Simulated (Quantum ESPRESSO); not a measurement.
# Counting the atoms in a cell of CsI

CsI (space group Pm3̄m, No. 221), a = 4.663 Å. The picture shows the structure after relaxing cell and atoms with PBE in Quantum ESPRESSO.

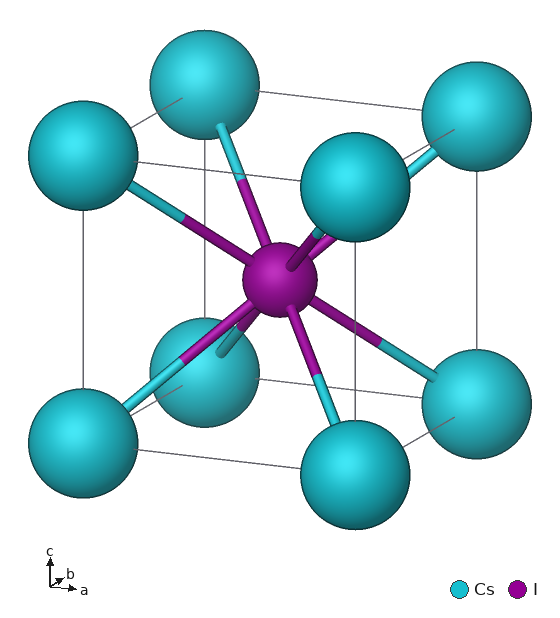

The picture shows more atoms than one cell owns: a corner is shared by eight cells, an edge by four and a face by two. That gives:

| element | place | drawn | share of each | atoms |
| --- | --- | --- | --- | --- |
| Cs | at a corner | 8 | 1/8 | 1 |
| I | inside | 1 | 1 | 1 |

So the cell holds 1 Cs and 1 I, which is one formula unit of CsI.

Its volume is 101.39 Å³ and the atoms in it weigh 259.81 u, so the density is 259.81 × 1.6605 / 101.39 = 4.26 g/cm³.

Run time: 60 s on 4 MPI ranks of Arm Neoverse V1, shared host (Quantum ESPRESSO's pw.x, cell relaxation, PBE, CsI, 2 atoms, k-mesh 6×6×6, cutoff 70 Ry).

[This study's Quantum ESPRESSO runs used version 7.5.]
